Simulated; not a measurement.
# Bands of MgS along high-symmetry lines by LDA and r²SCAN

MgS in the hexagonal space group P6₃mc; a = 3.985 Å and c = 6.359 Å. The same cell and path were run with LDA and r²SCAN. Each set has its zero at its own valence-band top.

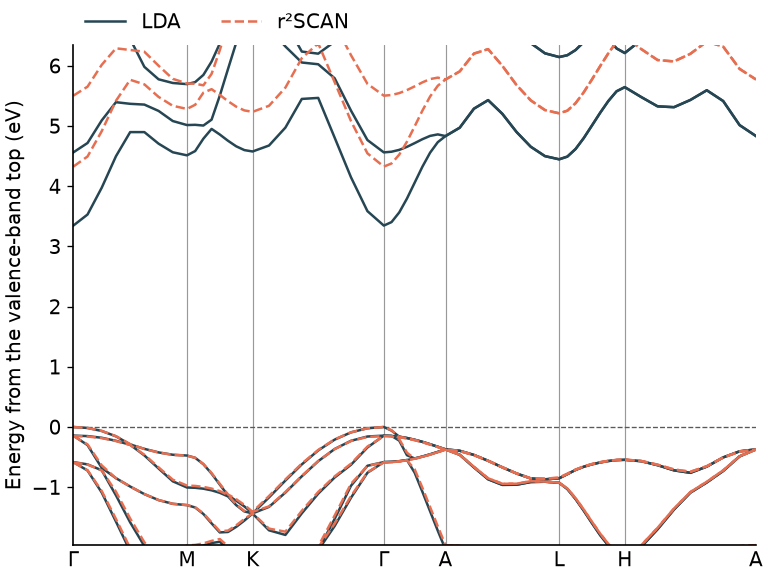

| functional | gap on the path (eV) | smallest vertical gap (eV) | valence top | conduction bottom |
| --- | --- | --- | --- | --- |
| LDA | 3.35 | 3.35 | Γ | Γ |
| r²SCAN | 4.33 | 4.33 | Γ | Γ |

r²SCAN gives the widest gap on this path, 4.33 eV, and LDA the narrowest, 3.35 eV: 0.98 eV apart. Both band edges stay at the same points. This is not the usual form of MgS, which has the space group Fm3̄m.

Values given without a source come from calculations.

Wall times of the underlying runs (MgS, 4 atoms, k-mesh 6×6×4), all on 2 threads of Arm Neoverse V1, shared host:

| run | level | cutoff | dense mesh | wall time |
| --- | --- | --- | --- | --- |
| cell relaxation | LDA | 420 eV | – | 6.9 s |
| SCF, dense-mesh levels and bands, from a saved state | LDA | 420 eV | 18×18×10 | 24 s |
| SCF | r2SCAN | 500 eV | – | 5.2 s |
| SCF, dense-mesh levels and bands, from a saved state | r2SCAN | 500 eV | 15×15×8 | 30 s |
